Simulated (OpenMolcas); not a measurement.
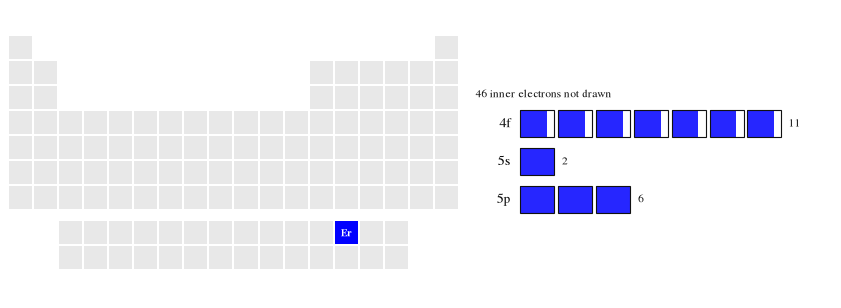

Left, the place of erbium in the periodic table; right, the outer shells of the leading configuration of the lowest level: a box for each of the 2l + 1 orbitals, shaded by the share of the shell that is filled, with the electron count at the right.

Er³⁺: multiconfigurational calculation (part 1 of 2)

Er³⁺, among 12 point charges of −1 e at 3.33 Å, cuboctahedron (Oh), whose field is part of the energies. Computed at this level: state-averaged CASSCF, active space 11 electrons in the shell 4f, basis ANO-RCC-VTZP, DKH2 scalar Hamiltonian, spin-orbit coupling by RASSI with atomic mean-field integrals (OpenMolcas).

**The program's output (extracts)**
```
--- SEWARD ---
Basis set label: ER.ANO-RCC...8S7P5D3F2G1H.

      Electronic valence basis set:
      ------------------
      Associated Effective Charge  68.000000 au
      Associated Actual Charge     68.000000 au
      Nuclear Model: Point charge

      Shell  nPrim  nBasis  Cartesian Spherical Contaminant
         s      25       8        X
         p      22       7        X
         d      15       5                 X
         f      11       3                 X
         g       4       2                 X
         h       2       1                 X
                  Relativistic Douglas-Kroll-Hess integrals:
                    - DKH order of Hamiltonian: 2
                    - DKH order of Properties : 0
                  Atomic mean-field integrals
--- RASSCF ---
Wave function specifications:
      -----------------------------

      Number of closed shell electrons          54
      Number of electrons in active shells      11
      Max number of holes in RAS1 space          0
      Max nr of electrons in RAS3 space          0
      Number of inactive orbitals               27
      Number of active orbitals                  7
      Number of secondary orbitals              70
      Spin quantum number                      1.5
      State symmetry                             2
Orbital specifications:
      -----------------------

      Symmetry species                           1   2
                                                ag  au
      Frozen orbitals                            0   0
      Inactive orbitals                         15  12
      Active orbitals                            0   7
      RAS1 orbitals                              0   0
      RAS2 orbitals                              0   7
      RAS3 orbitals                              0   0
      Secondary orbitals                        36  34
      Deleted orbitals                           0   0
      Number of basis functions                 51  53
      Number of CSFs                            35
      Number of root(s) required                35
      Iter CI   SX   CI       RASSCF       Energy    max ROT     max BLB   max BLB  Level Ln srch  Step   QN
          iter iter root      energy       change     param      element    value   shift minimum  type update
 Nr of preliminary CI iterations:   1
      Total energies have been shifted. Add               -13000.00 au
        1   1   11    0   -78.43264877    0.00E+00  -7.30E-02   14  30 2  3.65E-01*  0.00   0.00    SX    NO
        2   1   12    0   -78.46429674   -3.16E-02*  7.46E-02   16  32 2 -3.68E-01*  0.00   0.00    SX    NO
        3   1   10    0   -78.42351286    4.08E-02*  7.78E-02   16  32 2  4.44E-01*  0.00   0.00    SX    NO
        4   1   12    0   -78.41670197    6.81E-03*  8.28E-02   16  32 2 -4.26E-01*  0.00   0.00    SX    NO
        5   1   10    0   -78.37665183    4.01E-02*  4.42E-02   16  32 2  5.02E-01*  0.00   0.48    SX   YES
        6   1   10    0   -78.59620587   -2.20E-01* -2.94E-03   16  39 2  2.92E-02*  0.00   0.96    QN   YES
        7   1    8    0   -78.59710126   -8.95E-04* -8.12E-04   16  32 2  3.15E-03*  0.00   1.04    QN   YES
        8   1    8    0   -78.59712524   -2.40E-05* -1.15E-04   15  18 1 -7.22E-04*  0.00   0.97    QN   YES
        9   1    6    0   -78.59712598   -7.37E-07* -1.45E-05   12  25 2 -1.13E-04*  0.00   0.91    QN   YES
       10   1    4    0   -78.59712599   -1.27E-08*  8.72E-07    9  18 1  6.48E-06   0.00   1.02    QN   YES
       11   1    2    0   -78.59712599   -3.82E-11   7.52E-08   15  16 1 -3.96E-07   0.00   1.02    QN   YES
      Convergence after 11 iterations
       12   1    2    0   -78.59712599   -9.09E-12   7.52E-08   15  16 1 -4.62E-08   0.00   1.02    QN   YES
      Natural orbitals and occupation numbers for root  1
      sym 2:   2.000000   1.833882   1.166118   1.833882   1.166118   1.833882   1.166118
      Natural orbitals and occupation numbers for root  2
      sym 2:   1.981992   1.429881   1.322385   1.688047   1.573555   1.541715   1.462424
      Natural orbitals and occupation numbers for root  3
      sym 2:   1.113003   1.897989   1.424004   1.889583   1.338596   1.661814   1.675012
::    RASSCF root number  1 Total energy: -13078.68057102
::    RASSCF root number  2 Total energy: -13078.68055081
::    RASSCF root number  3 Total energy: -13078.68055081
::    RASSCF root number  4 Total energy: -13078.68055081
::    RASSCF root number  5 Total energy: -13078.68053550
::    RASSCF root number  6 Total energy: -13078.68053550
::    RASSCF root number  7 Total energy: -13078.68049180
::    RASSCF root number  8 Total energy: -13078.68049180
::    RASSCF root number  9 Total energy: -13078.68049180
::    RASSCF root number 10 Total energy: -13078.68048559
::    RASSCF root number 11 Total energy: -13078.68048233
::    RASSCF root number 12 Total energy: -13078.68048233
::    RASSCF root number 13 Total energy: -13078.68048233
::    RASSCF root number 14 Total energy: -13078.59715803
::    RASSCF root number 15 Total energy: -13078.59715803
::    RASSCF root number 16 Total energy: -13078.59715803
::    RASSCF root number 17 Total energy: -13078.59712612
::    RASSCF root number 18 Total energy: -13078.59710854
::    RASSCF root number 19 Total energy: -13078.59710854
::    RASSCF root number 20 Total energy: -13078.59710854
::    RASSCF root number 21 Total energy: -13078.59708226
::    RASSCF root number 22 Total energy: -13078.54953098
::    RASSCF root number 23 Total energy: -13078.54953098
::    RASSCF root number 24 Total energy: -13078.54953098
::    RASSCF root number 25 Total energy: -13078.54948129
::    RASSCF root number 26 Total energy: -13078.54948129
::    RASSCF root number 27 Total energy: -13078.54944286
::    RASSCF root number 28 Total energy: -13078.54944286
::    RASSCF root number 29 Total energy: -13078.54944286
::    RASSCF root number 30 Total energy: -13078.54938892
--- RASSCF ---
Wave function specifications:
      -----------------------------

      Number of closed shell electrons          54
      Number of electrons in active shells      11
      Max number of holes in RAS1 space          0
      Max nr of electrons in RAS3 space          0
      Number of inactive orbitals               27
      Number of active orbitals                  7
      Number of secondary orbitals              70
      Spin quantum number                      0.5
      State symmetry                             2
Orbital specifications:
      -----------------------

      Symmetry species                           1   2
                                                ag  au
      Frozen orbitals                            0   0
      Inactive orbitals                         15  12
      Active orbitals                            0   7
      RAS1 orbitals                              0   0
      RAS2 orbitals                              0   7
      RAS3 orbitals                              0   0
      Secondary orbitals                        36  34
      Deleted orbitals                           0   0
      Number of basis functions                 51  53
      Number of CSFs                           112
      Number of root(s) required               112
      Iter CI   SX   CI       RASSCF       Energy    max ROT     max BLB   max BLB  Level Ln srch  Step   QN
          iter iter root      energy       change     param      element    value   shift minimum  type update
 Nr of preliminary CI iterations:   1
        1   1    0    0-13078.47109020    0.00E+00   0.00E+00   15  31 2 -1.13E-02*  0.00   0.00    SX    NO
      Natural orbitals and occupation numbers for root  1
      sym 2:   1.595108   1.592849   1.575642   1.589027   1.526401   1.574086   1.546887
      Natural orbitals and occupation numbers for root  2
      sym 2:   1.550577   1.580392   1.564533   1.526933   1.597664   1.595417   1.584484
      Natural orbitals and occupation numbers for root  3
      sym 2:   1.526477   1.594870   1.549635   1.580464   1.567202   1.597456   1.583896
::    RASSCF root number  1 Total energy: -13078.59848461
::    RASSCF root number  2 Total energy: -13078.59848461
::    RASSCF root number  3 Total energy: -13078.59848461
::    RASSCF root number  4 Total energy: -13078.59848222
::    RASSCF root number  5 Total energy: -13078.59848222
::    RASSCF root number  6 Total energy: -13078.59848033
::    RASSCF root number  7 Total energy: -13078.59848033
::    RASSCF root number  8 Total energy: -13078.59848033
::    RASSCF root number  9 Total energy: -13078.59847299
::    RASSCF root number 10 Total energy: -13078.59847299
::    RASSCF root number 11 Total energy: -13078.59847299
::    RASSCF root number 12 Total energy: -13078.57129849
::    RASSCF root number 13 Total energy: -13078.57129849
::    RASSCF root number 14 Total energy: -13078.57129849
::    RASSCF root number 15 Total energy: -13078.57128279
::    RASSCF root number 16 Total energy: -13078.57128279
::    RASSCF root number 17 Total energy: -13078.57127873
::    RASSCF root number 18 Total energy: -13078.57127873
::    RASSCF root number 19 Total energy: -13078.57127873
::    RASSCF root number 20 Total energy: -13078.57127321
::    RASSCF root number 21 Total energy: -13078.55677281
::    RASSCF root number 22 Total energy: -13078.55677281
::    RASSCF root number 23 Total energy: -13078.55677281
::    RASSCF root number 24 Total energy: -13078.55676906
::    RASSCF root number 25 Total energy: -13078.55676906
::    RASSCF root number 26 Total energy: -13078.55676906
::    RASSCF root number 27 Total energy: -13078.55673025
::    RASSCF root number 28 Total energy: -13078.55671879
::    RASSCF root number 29 Total energy: -13078.55671879
::    RASSCF root number 30 Total energy: -13078.55671879
```

(Continued in part 2.) Outcome of the run: converged.

The OpenMolcas run behind this needed 29 s of wall time on one thread (processor not recorded). Command: `OMP_NUM_THREADS=1 MOLCAS_MEM=2252 MOLCAS_PROJECT=a pymolcas a.inp > a.log`.
